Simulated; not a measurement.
**Li2S (Fm-3m): the host for defect calculations**

Aim: the runs on the perfect crystal Li2S (Fm-3m) that a defect calculation needs first.

Program: an electronic-structure code. Level of theory: plane-wave PAW DFT, PBE; relaxation of the defect-free supercell from random displacements, a test of the host's stability. Results are calculated unless marked as measured.

### Step 1. Starting point

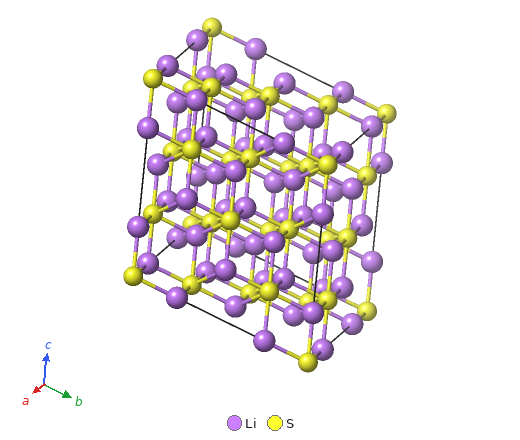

The cell as given, slightly off an axis (lithium purple, sulfur yellow). Some periodic images of atoms are drawn too.

The cell holds 48 atoms: 32 Li and 16 S. Cell: a = 9.882 Å, b = 9.882 Å, c = 9.882 Å, α = 109.5°, β = 109.5°, γ = 109.5°.

### Step 2. Defect free supercell relaxed from displaced atoms

The input displaces the atoms at random before the relaxation, so that it can leave a symmetric saddle if there is one.

The input, pristine.rattled/input.yaml:

```yaml
crystal:
  lattice:
    - [-5.7053756046, 5.7053756046, 5.7053756046]
    - [5.7053756046, -5.7053756046, 5.7053756046]
    - [5.7053756046, 5.7053756046, -5.7053756046]
  atoms:
    - { symbol: Li, position: [0.0, 0.0, 0.25] }
    - { symbol: Li, position: [0.0, 0.25, 0.0] }
    - { symbol: Li, position: [0.0, 0.5, 0.75] }
    - { symbol: Li, position: [0.0, 0.75, 0.5] }
    - { symbol: Li, position: [0.25, 0.0, 0.0] }
    - { symbol: Li, position: [0.25, 0.25, 0.75] }
    - { symbol: Li, position: [0.25, 0.5, 0.5] }
    - { symbol: Li, position: [0.25, 0.75, 0.25] }
    - { symbol: Li, position: [0.5, 0.0, 0.75] }
    - { symbol: Li, position: [0.5, 0.25, 0.5] }
    - { symbol: Li, position: [0.5, 0.5, 0.25] }
    - { symbol: Li, position: [0.5, 0.75, 0.0] }
    - { symbol: Li, position: [0.75, 0.0, 0.5] }
    - { symbol: Li, position: [0.75, 0.25, 0.25] }
    - { symbol: Li, position: [0.75, 0.5, 0.0] }
    - { symbol: Li, position: [0.75, 0.75, 0.75] }
    - { symbol: Li, position: [0.0, 0.0, 0.75] }
    - { symbol: Li, position: [0.0, 0.25, 0.5] }
    - { symbol: Li, position: [0.0, 0.5, 0.25] }
    - { symbol: Li, position: [0.0, 0.75, 0.0] }
    - { symbol: Li, position: [0.25, 0.0, 0.5] }
    - { symbol: Li, position: [0.25, 0.25, 0.25] }
    - { symbol: Li, position: [0.25, 0.5, 0.0] }
    - { symbol: Li, position: [0.25, 0.75, 0.75] }
    - { symbol: Li, position: [0.5, 0.0, 0.25] }
    - { symbol: Li, position: [0.5, 0.25, 0.0] }
    - { symbol: Li, position: [0.5, 0.5, 0.75] }
    - { symbol: Li, position: [0.5, 0.75, 0.5] }
    - { symbol: Li, position: [0.75, 0.0, 0.0] }
    - { symbol: Li, position: [0.75, 0.25, 0.75] }
    - { symbol: Li, position: [0.75, 0.5, 0.5] }
    - { symbol: Li, position: [0.75, 0.75, 0.25] }
    - { symbol: S, position: [0.0, 0.0, 0.0] }
    - { symbol: S, position: [0.0, 0.25, 0.75] }
    - { symbol: S, position: [0.0, 0.5, 0.5] }
    - { symbol: S, position: [0.0, 0.75, 0.25] }
    - { symbol: S, position: [0.25, 0.0, 0.75] }
    - { symbol: S, position: [0.25, 0.25, 0.5] }
    - { symbol: S, position: [0.25, 0.5, 0.25] }
    - { symbol: S, position: [0.25, 0.75, 0.0] }
    - { symbol: S, position: [0.5, 0.0, 0.5] }
    - { symbol: S, position: [0.5, 0.25, 0.25] }
    - { symbol: S, position: [0.5, 0.5, 0.0] }
    - { symbol: S, position: [0.5, 0.75, 0.75] }
    - { symbol: S, position: [0.75, 0.0, 0.25] }
    - { symbol: S, position: [0.75, 0.25, 0.0] }
    - { symbol: S, position: [0.75, 0.5, 0.75] }
    - { symbol: S, position: [0.75, 0.75, 0.5] }
basis:
  ecutwfc: 420
  xc_grid: 2
hamiltonian:
  xc: pbe
kpoints:
  mp_grid: { grid: [1, 1, 1] }
scf:
  occupations: { method: fermi_dirac, width: 0.01 }
  max_iter: 100
  lower_state_search: "off"
output:
  forces: true
relax:
  f_tol: 0.015
  max_steps: 120
  random_displacement: { amplitude: 0.06, seed: 75 }
checkpoint:
  write: "../pristine.rattled.run"
  compress: false
  write_wavefunctions: false
  write_every: 100000
```

Started as:

```console
$ dft run input.yaml --threads 8 --pin off --max-ram 15073MiB --backend cpu --events-out ev --progress --plain --runs-dir out
```

Numbers of over 12 decimals in the logs are rounded to 6 here.

Log:

```text
[... repeated set-up lines and file paths are left out, and long positions are rounded to six places ...]
Engine: dft, aarch64-unknown-linux-gnu
Pseudopotentials: kind: paw
Pseudopotential: Li, paw, valence charge 3, recommended cutoff 420 eV (normal), Li.paw
Pseudopotential: S, paw, valence charge 6, recommended cutoff 420 eV (normal), S.paw
Functional definition: PBE
  parameter kappa = 0.804
  parameter beta = 0.066725
  exchange = pbe_x(kappa = kappa, mu = beta*pi^2/3)
  correlation = pbe_c(beta = beta)
Crystal: 48 atoms, lattice volume = 742.870 Å³
Basis set: ecut = 420 eV, 14579 PW (Γ), exchange–correlation on 144×144×144 points (8 copies of the dense FFT grid, shifted against one another)
Bands: 144, of which v1, the nominal top of the filled ones, is band 96 counted from 1 (95 counted from 0)
Symmetry: 1 space group operations
k-points: 1
Non-local potential: Li, projectors of the file, l = 0: 3, l = 1: 2, l = 2: 1
Non-local potential: S, projectors of the file, l = 0: 2, l = 1: 2, l = 2: 2
PAW form: soft (Blöchl's): semilocal exchange-correlation on the pseudo side does not see the compensation charge
PAW one-centre angular grid: Li, 110 points (default); XC on 64 Gauss nodes
PAW one-centre angular grid: S, 110 points (default); XC on 64 Gauss nodes
Initial density: superposition of atomic densities (neutral atoms: chi_scale 0, normalization atom), corrected by the library's trained network
Initial wavefunctions: pseudopotential atomic-orbital guess
Functional: x = pbe(κ = 0.804, μ = 0.219515), c = pbe(β = 0.066725)
SCF iter   1: F=—  HF=-21047.074506 eV  |F-HF|=—  |Δ(HF+E_count)|=         —  Δρ=9.32e-4  dr2=1.34e-2  ethr=1.77e-3  ⟨swp⟩=9.0  Hψ=740  notcnv=0  defer=17
preconditioner: auto → Resta (q_TF=auto, 2.177 Å⁻¹)  ε∞=3.2  [insulator: Δε(μ)=3.320 eV  Ē_g=10.407 eV  σ=0.010 eV  W_gap=1.00  n_scr=134 (ndim 8)  ℏωp=15.4 eV  f_vac=0.002  D(μ)=0.00/eV (n_scr^D=0)  ε∞_Penn≈3.2]
SCF iter   2: F=—  HF=-21047.071600 eV  |F-HF|=—  |Δ(HF+E_count)|=   2.91e-3  Δρ=3.69e-4  dr2=1.97e-3  ethr=6.99e-6  ⟨swp⟩=2.0  Hψ=232  notcnv=0  defer=44
SCF iter   3: F=—  HF=-21047.072542 eV  |F-HF|=—  |Δ(HF+E_count)|=   9.42e-4  Δρ=1.34e-4  dr2=1.76e-4  ethr=1.03e-6  ⟨swp⟩=2.0  Hψ=167  notcnv=0  defer=44
SCF iter   4: F=—  HF=-21047.072757 eV  |F-HF|=—  |Δ(HF+E_count)|=   2.15e-4  Δρ=1.87e-5  dr2=3.77e-6  ethr=9.16e-8  ⟨swp⟩=2.0  Hψ=168  notcnv=0  defer=44
iter 5 did not close the SCF: its close was put off for the readings that it lacked (scf_convergence_deferred on its scf_iter line)
SCF iter   5: F=-21047.072768 eV  HF=-21047.072767 eV  |F-HF|=4.36e-7  |Δ(HF+E_count)|=   1.07e-5  Δρ=5.86e-6  dr2=4.12e-7  ethr=1.96e-9  ⟨swp⟩=2.0  Hψ=164  notcnv=0  defer=44
SCF iter   6: F=-21047.072768 eV  HF=-21047.072768 eV  |F-HF|=1.90e-8  |Δ(HF+E_count)|=   6.19e-7  Δρ=1.58e-6  dr2=2.25e-8  ethr=2.14e-10  ⟨swp⟩=1.0  Hψ=312  notcnv=0
SCF 1 converged in 6 iterations: F = -21047.072768 eV  dr2 = 2.25e-8
  greatest PAW one-centre occupation: 1.000 electrons in one spin orbital (limit 2), on the Li atom at site 23 (counted from 0), in its partial waves of l = 0
relax step   1: F+E_penalty+E_count = -21047.07276812 eV  Δ(F+E_penalty+E_count) = +0.000e0 eV  max|allowed force component| = 4.344e-1 eV/Å  Δτ_max = 0.0000 Å  (6 SCF iters, dr2 threshold 5.63e-6 eV, accepted)
[... the SCF cycles and remarks between the steps are left out from here to the last step ...]
relax step   2: F+E_penalty+E_count = -21047.33072160 eV  Δ(F+E_penalty+E_count) = -2.580e-1 eV  max|allowed force component| = 1.729e-1 eV/Å  Δτ_max = 0.0877 Å  (5 SCF iters, dr2 threshold 1.18e-5 eV, accepted)
relax step   3: F+E_penalty+E_count = -21047.39249548 eV  Δ(F+E_penalty+E_count) = -6.177e-2 eV  max|allowed force component| = 4.733e-3 eV/Å  Δτ_max = 0.0464 Å  (5 SCF iters, dr2 threshold 1.87e-6 eV, accepted)
iter 1 solved again at ethr=4.00e-10 eV; its pass at ethr=3.10e-3 eV (dr2=7.69e-7 eV) is discarded
SCF iter   1: F=—  HF=-21047.392229 eV  |F-HF|=—  |Δ(HF+E_count)|=         —  Δρ=1.05e-5  dr2=7.69e-7  ethr=4.00e-10  ⟨swp⟩=1.0  Hψ=396  notcnv=0  defer=44
SCF iter   2: F=—  HF=-21047.392495 eV  |F-HF|=—  |Δ(HF+E_count)|=   2.66e-4  Δρ=6.14e-6  dr2=2.64e-7  ethr=4.00e-10  ⟨swp⟩=2.0  Hψ=152  notcnv=0  defer=44
SCF iter   3: F=-21047.392496 eV  HF=-21047.392496 eV  |F-HF|=1.78e-8  |Δ(HF+E_count)|=   3.78e-7  Δρ=1.43e-6  dr2=2.24e-8  ethr=5.21e-11  ⟨swp⟩=4.0  Hψ=352  notcnv=0
SCF 4 converged in 3 iterations: F = -21047.392496 eV  dr2 = 2.24e-8
relax step   4: F+E_penalty+E_count = -21047.39249569 eV  Δ(F+E_penalty+E_count) = -2.066e-7 eV  max|allowed force component| = 4.750e-3 eV/Å  Δτ_max = 0.0000 Å  (3 SCF iters, accepted)
SCF converged after 3 iterations
Free energy (F): -21047.392496 eV
Harris-Foulkes:  -21047.392496 eV  (|F-HF|=1.78e-8)
Internal energy: -21047.392496 eV  (E = F + TS)
E sigma→0 (E₀):  -21047.392496 eV
Fermi energy:    4.033615 eV
--- Per-component energies (eV) ---
  E_band       = -2846.794446
  E_kinetic    = 2445.746583
  E_local      = -5918.830573  (includes V_loc(G=0)·N_el)
  E_nonlocal   = -610.002187
  E_hartree    = 1800.539220
  E_xc         = -1924.072322
  E_vxc        = -1876.691308  (∫ρ·V_xc dr)
  E_paw        = -10279.973702  (= ΣΔE_a)
  E_vpaw       = -488.094179  (= ΣTr[D̂ρ^β])
  E_aug_tail   = 0.000794  (compensation charges beyond the density's cutoff)
  E_ewald      = -6560.800309
  E_smearing   = -0.000000  (= −TS)
  E_closure    = -0.000000  (closes the sum)
  Σ components = -21047.392496   (vs F -21047.392496, Δ=0.00e0)
--- Forces (eV/Å), atoms counted from 1 ---
  atom   1  Li     0.00375732    -0.00126564    -0.00278967
  atom   2  Li     0.00030955     0.00237739     0.00196706
  atom   3  Li    -0.00015307     0.00122822     0.00023066
  atom   4  Li     0.00135205     0.00010610    -0.00026715
  atom   5  Li    -0.00180135     0.00022110     0.00256460
  atom   6  Li    -0.00475081    -0.00262923    -0.00281083
  atom   7  Li    -0.00274798     0.00202202    -0.00006230
  atom   8  Li    -0.00379228    -0.00150104    -0.00097747
  atom   9  Li     0.00218072    -0.00171216     0.00202738
  atom  10  Li     0.00319686     0.00257198    -0.00058935
  atom  11  Li     0.00138047     0.00052356    -0.00227649
  atom  12  Li     0.00068492     0.00272743     0.00280979
  atom  13  Li    -0.00141893    -0.00065095     0.00172344
  atom  14  Li    -0.00166069    -0.00232408    -0.00080346
  atom  15  Li     0.00051688     0.00354643     0.00020018
  atom  16  Li    -0.00194368    -0.00106302    -0.00069835
  atom  17  Li    -0.00290522     0.00229168    -0.00122591
  atom  18  Li     0.00045985    -0.00262306    -0.00295693
  atom  19  Li    -0.00263084     0.00385095    -0.00009288
  atom  20  Li     0.00019832    -0.00037974     0.00202650
  atom  21  Li    -0.00279973     0.00023844     0.00003745
  atom  22  Li     0.00000591     0.00020755    -0.00124923
  atom  23  Li    -0.00229674     0.00062002     0.00386581
  atom  24  Li    -0.00006539     0.00024158     0.00031686
  atom  25  Li     0.00017973     0.00012039     0.00145589
  atom  26  Li    -0.00002209    -0.00287200     0.00087100
  atom  27  Li     0.00073413     0.00335045     0.00102598
  atom  28  Li     0.00066440    -0.00069201    -0.00066549
  atom  29  Li    -0.00022505    -0.00208118     0.00365071
  atom  30  Li     0.00117483     0.00117831     0.00203913
  atom  31  Li     0.00235889     0.00144215     0.00020306
  atom  32  Li     0.00184220    -0.00028878    -0.00156981
  atom  33  S      0.00076348    -0.00046752    -0.00237167
  atom  34  S      0.00055883     0.00153399    -0.00162984
  atom  35  S     -0.00002728    -0.00060124    -0.00119462
  atom  36  S      0.00125329     0.00048257    -0.00107767
  atom  37  S      0.00156691     0.00070386     0.00055747
  atom  38  S      0.00012251    -0.00126829    -0.00088319
  atom  39  S      0.00079072     0.00011132     0.00046916
  atom  40  S      0.00073409    -0.00164889    -0.00225421
  atom  41  S     -0.00069895     0.00005116     0.00107476
  atom  42  S      0.00043421    -0.00140485    -0.00019021
  atom  43  S     -0.00022339    -0.00061846     0.00125131
  atom  44  S      0.00145308    -0.00166913    -0.00086486
  atom  45  S      0.00050778    -0.00107223    -0.00130998
  atom  46  S      0.00101004    -0.00054115    -0.00019726
  atom  47  S     -0.00024026    -0.00187647    -0.00040385
  atom  48  S      0.00018240    -0.00047238     0.00106617
  max |Σ_I F_I| component: 2.93e-5 eV/Å
--- Relaxed structure (4 steps of the walk, 4 accepted, 0 SCFs on fresh bases) ---
  F+E_penalty+E_count = -21047.39249569 eV   max|allowed force component| = 4.750e-3 eV/Å
  atoms:
    - { symbol: Li, position: [0.000103, -0.000355, 0.249880] }
    - { symbol: Li, position: [-0.000435, 0.249492, -0.000152] }
    - { symbol: Li, position: [-0.000267, 0.499582, 0.749853] }
    - { symbol: Li, position: [-0.000132, 0.749642, 0.499939] }
    - { symbol: Li, position: [0.249711, -0.000450, -2.868489601626223e-6] }
    - { symbol: Li, position: [0.250086, 0.249944, 0.750319] }
    - { symbol: Li, position: [0.249724, 0.499748, 0.499891] }
    - { symbol: Li, position: [0.249929, 0.749837, 0.250222] }
    - { symbol: Li, position: [0.499792, -0.000624, 0.749939] }
    - { symbol: Li, position: [0.499759, 0.249478, 0.499688] }
    - { symbol: Li, position: [0.499890, 0.499657, 0.249847] }
    - { symbol: Li, position: [0.499608, 0.749396, -0.000154] }
    - { symbol: Li, position: [0.749810, -0.000406, 0.499970] }
    - { symbol: Li, position: [0.750038, 0.249633, 0.250137] }
    - { symbol: Li, position: [0.749573, 0.499482, -0.000323] }
    - { symbol: Li, position: [0.749965, 0.749694, 0.750037] }
    - { symbol: Li, position: [-0.000162, -0.000202, 0.749938] }
    - { symbol: Li, position: [0.000113, 0.249665, 0.500034] }
    - { symbol: Li, position: [-0.000395, 0.499685, 0.249786] }
    - { symbol: Li, position: [-0.000243, 0.749440, -0.000110] }
    - { symbol: Li, position: [0.249859, -0.000178, 0.500189] }
    - { symbol: Li, position: [0.249919, 0.249786, 0.249931] }
    - { symbol: Li, position: [0.249572, 0.499575, 7.241187392449666e-5] }
    - { symbol: Li, position: [0.249808, 0.749633, 0.749998] }
    - { symbol: Li, position: [0.499850, -0.000500, 0.249910] }
    - { symbol: Li, position: [0.499917, 0.249479, 5.309992245525197e-5] }
    - { symbol: Li, position: [0.499690, 0.499533, 0.749722] }
    - { symbol: Li, position: [0.499902, 0.749532, 0.499919] }
    - { symbol: Li, position: [0.749775, -0.000582, 8.89626353929307e-5] }
    - { symbol: Li, position: [0.749634, 0.249467, 0.749827] }
    - { symbol: Li, position: [0.749773, 0.499551, 0.499802] }
    - { symbol: Li, position: [0.749949, 0.749646, 0.249879] }
    - { symbol: S, position: [-0.000105, -0.000351, -6.76863314373299e-5] }
    - { symbol: S, position: [-0.000202, 0.249663, 0.749907] }
    - { symbol: S, position: [-0.000121, 0.499672, 0.499950] }
    - { symbol: S, position: [-0.000168, 0.749627, 0.249881] }
    - { symbol: S, position: [0.249813, -0.000394, 0.749966] }
    - { symbol: S, position: [0.249933, 0.249685, 0.499969] }
    - { symbol: S, position: [0.249760, 0.499610, 0.249924] }
    - { symbol: S, position: [0.249858, 0.749612, -1.1663977169396045e-5] }
    - { symbol: S, position: [0.499790, -0.000433, 0.499976] }
    - { symbol: S, position: [0.499888, 0.249568, 0.249940] }
    - { symbol: S, position: [0.499793, 0.499577, -3.4845259413425294e-5] }
    - { symbol: S, position: [0.499865, 0.749546, 0.749954] }
    - { symbol: S, position: [0.749950, -0.000406, 0.249999] }
    - { symbol: S, position: [0.749770, 0.249507, -8.431343530945767e-5] }
    - { symbol: S, position: [0.749805, 0.499560, 0.749884] }
    - { symbol: S, position: [0.749849, 0.749596, 0.499931] }
```

The job ended after 11 s (8 threads of Arm Neoverse N1, shared host; peak memory 0.74 GiB).

The steps of the relaxation:

```
step  energy less that of the first step (eV)  largest force component (eV/Å)
   1                                   0.0000                          0.4344
   2                                  -0.2580                          0.1729
   3                                  -0.3197                          0.0047
   4                                  -0.3197                          0.0047
```

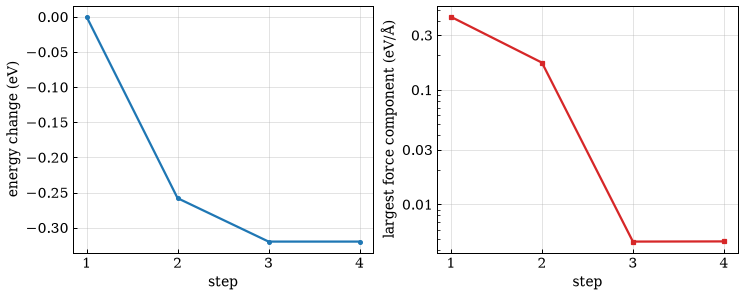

Energy and largest force along the relaxation.

The relaxation ends 6.7 meV an atom lower than the displaced start, with a largest force component of 0.0047 eV/Å.

### Step 3. Results

* symmetric supercell less the displaced and relaxed one: 0.000 eV

What this shows: The energy fell by 0.320 eV from the randomly displaced start; the atoms end within 0.005 Å of the sites as typed, once the mean shift is taken out. The displaced cell ends within 0.01 eV of the symmetric one, so no lower structure shows in this supercell. All at zero temperature.

[Logs are printed without paths, hosts, clocks, repeated set-up lines and the standing remarks that a program may print on its own settings, such as how far it seeks lower states.]

[Hosts, paths, dates, database ids (printed as entryN), source tags and the programs' standing remarks are cut or masked in the printed files.]

[Runs of the host that timed out are not shown.]

[For some hosts the program warned that the k-mesh of the response run may be too coarse for force constants and the static dielectric constant; such warnings are not always shown.]
